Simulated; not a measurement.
**TiOs: 5 runs along one coordinate**

System: TiOs (2 atoms in the cell).
Method: DFT PBEsol, scalar-relativistic, plane waves, PAW, no spin polarisation.

The 5 runs differ only in the geometry, by a strain of the cell at fixed fractional positions. Against run 3, the strain is εxx = η and εyy = η. The structure derives from an entry of the Crystallography Open Database.

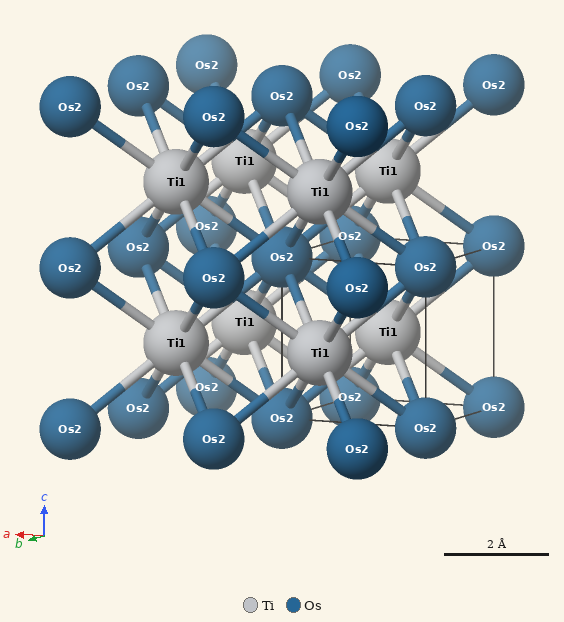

Figure 1. The structure of run 3 (ball-and-stick view of the cell of the calculation, repeated 2 × 2 × 2, seen at an oblique angle; atoms are numbered from 1 in the order of the input). An atom can appear more than once, as a periodic image.

## Input of run 3
```yaml
crystal:
  lattice:
    - [3.08, 0.0, 0.0]
    - [0.0, 3.08, 0.0]
    - [0.0, 0.0, 3.157]
  atoms:
    - { symbol: Ti, position: [0.5, 0.5, 0.5] }
    - { symbol: Os, position: [0.0, 0.0, 0.0] }
basis:
  ecutwfc: 420
kpoints:
  mp_grid: { grid: [16, 16, 16] }
hamiltonian:
  xc: pbesol
scf:
  occupations: { method: gaussian, width: 0.15 }
output:
  forces: true
  stress: true
  eigenvalues: true
```

Command:
```bash
dft run input.yaml --threads 1 --pin off --max-ram 2560MiB --backend cpu --events-out ev --progress --plain --runs-dir out
```

Run 2 differs from it as follows:
```diff
-    - [3.08, 0.0, 0.0]
-    - [0.0, 3.08, 0.0]
+    - [3.003, 0.0, 0.0]
+    - [0.0, 3.003, 0.0]
```

## Results, with one run withheld

| run | strain parameter η (%) | free energy per atom, from the lowest run given (meV) | pressure (GPa) |
| --- | --- | --- | --- |
| 1 | −5.0000 | 77.16 | 18.98 |
| 2 | −2.5000 | ? | ? |
| 3 | 0.0000 | 0.00 | −10.25 |
| 4 | 2.5000 | 67.32 | −20.06 |
| 5 | 5.0000 | 188.47 | −27.46 |

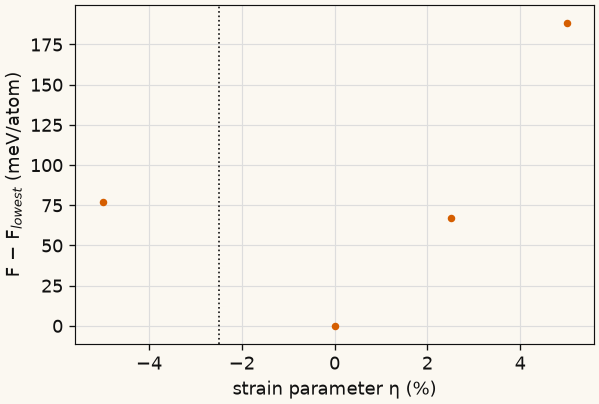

Figure 2. Free energy per atom of the runs given; the dotted line marks run 2.

What should run 2 give?

A quadratic polynomial in the coordinate, fitted to the 4 runs given, misses them by at most 3.66 meV per atom. With x = η − 0.6250, it reads F = 11.855 + 17.84 x + 5.2211 x² (meV per atom). At run 2 it gives 7.09 meV per atom, and the run itself gives −1.27. The fit has its minimum at η = −1.0835 %. The fit misses that run by 8.36 meV per atom.

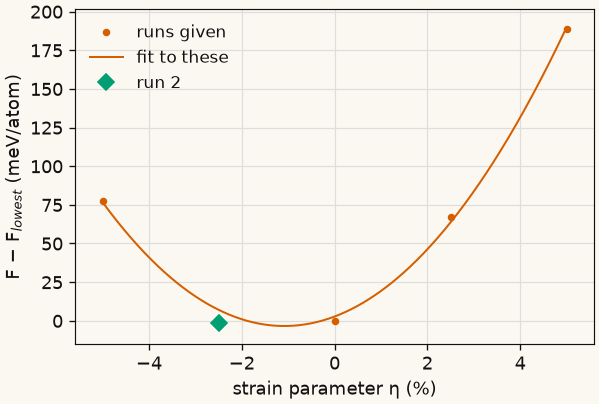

Figure 3. The fit and the withheld run.

## Output, shortened to warnings, some set-up lines, iterations and results (run 2)
```
Basis set: ecut = 420 eV, 563 PW (Γ), exchange–correlation on 48×48×48 points (8 copies of the dense FFT grid, shifted against one another)
Symmetry: 16 space group operations
k-points: 405 of 4096
Initial density: superposition of atomic densities (neutral atoms: chi_scale 0, normalization atom), corrected by the library's trained network
[...]
SCF iter   1: F=—  HF=-13726.319655 eV  |F-HF|=—  |Δ(HF+E_count)|=         —  Δρ=6.35e-3  dr2=1.03e-2  ethr=1.77e-3  ⟨swp⟩=4.2  Hψ=27915  notcnv=0
SCF iter   2: F=—  HF=-13726.318542 eV  |F-HF|=—  |Δ(HF+E_count)|=   1.11e-3  Δρ=3.45e-3  dr2=3.56e-3  ethr=3.69e-5  ⟨swp⟩=1.0  Hψ=10530  notcnv=0
SCF iter   3: F=—  HF=-13726.318031 eV  |F-HF|=—  |Δ(HF+E_count)|=   5.11e-4  Δρ=3.23e-4  dr2=2.78e-5  ethr=1.27e-5  ⟨swp⟩=2.1  Hψ=9046  notcnv=0
SCF iter   4: F=—  HF=-13726.318025 eV  |F-HF|=—  |Δ(HF+E_count)|=   6.32e-6  Δρ=8.00e-5  dr2=1.34e-6  ethr=9.91e-8  ⟨swp⟩=2.0  Hψ=12487  notcnv=0
SCF iter   5: F=-13726.318025 eV  HF=-13726.318025 eV  |F-HF|=5.11e-8  |Δ(HF+E_count)|=   1.49e-7  Δρ=2.15e-5  dr2=8.94e-8  ethr=4.78e-9  ⟨swp⟩=2.5  Hψ=11442  notcnv=0
SCF iter   6: F=-13726.318025 eV  HF=-13726.318025 eV  |F-HF|=6.40e-10  |Δ(HF+E_count)|=  1.15e-10  Δρ=2.85e-6  dr2=1.64e-9  ethr=3.19e-10  ⟨swp⟩=2.1  Hψ=25922  notcnv=0
SCF 1 converged in 6 iterations: F = -13726.318025 eV  dr2 = 1.64e-9
SCF converged after 6 iterations
Free energy (F): -13726.318025 eV
Harris-Foulkes:  -13726.318025 eV  (|F-HF|=6.40e-10)
Internal energy: -13726.312747 eV  (E = F + TS)
E sigma→0 (E₀):  -13726.315386 eV
Entropy (-TS):   -0.005278 eV (-2.639 meV/atom)
Fermi energy:    20.833023 eV
--- Per-component energies (eV) ---
  E_band       = -210.988942
  E_kinetic    = 838.165517
  E_local      = -1543.664393  (includes V_loc(G=0)·N_el)
  E_nonlocal   = 8.891345
  E_hartree    = 637.670322
  E_xc         = -363.820449
  E_vxc        = -407.780319  (∫ρ·V_xc dr)
  E_paw        = -9902.010605  (= ΣΔE_a)
  E_vpaw       = -381.940027  (= ΣTr[D̂ρ^β])
  E_aug_tail   = 0.000028  (compensation charges beyond the density's cutoff)
  E_ewald      = -3401.931830
  E_core_change = 0.387317  (= ΣΔE_core)
  E_smearing   = -0.005278  (= −TS)
  E_closure    = 0.000000  (closes the sum)
  Σ components = -13726.318025   (vs F -13726.318025, Δ=0.00e0)
--- Forces (eV/Å), atoms counted from 1 ---
  atom   1  Ti     0.00000000    -0.00000000    -0.00000000
  atom   2  Os    -0.00000000     0.00000000     0.00000000
  max |Σ_I F_I| component: 3.41e-29 eV/Å
--- Stress (GPa, compression-positive) ---
        7.936787      -0.000000       0.000000
       -0.000000       7.936787      -0.000000
        0.000000      -0.000000      -8.218402
  P = ⅓ Tr σ = 2.5517 GPa (25.517 kbar)
```

Notes: Spin–orbit coupling is left out, which matters for Os.

Timing: 5 timed runs behind this (PBEsol single point; inputs of 2 atoms) took 4.9 to 13 s of wall time each (median 10 s), on one thread of Arm Neoverse V1. The hosts were shared, so the times are rough. The program was a development build.
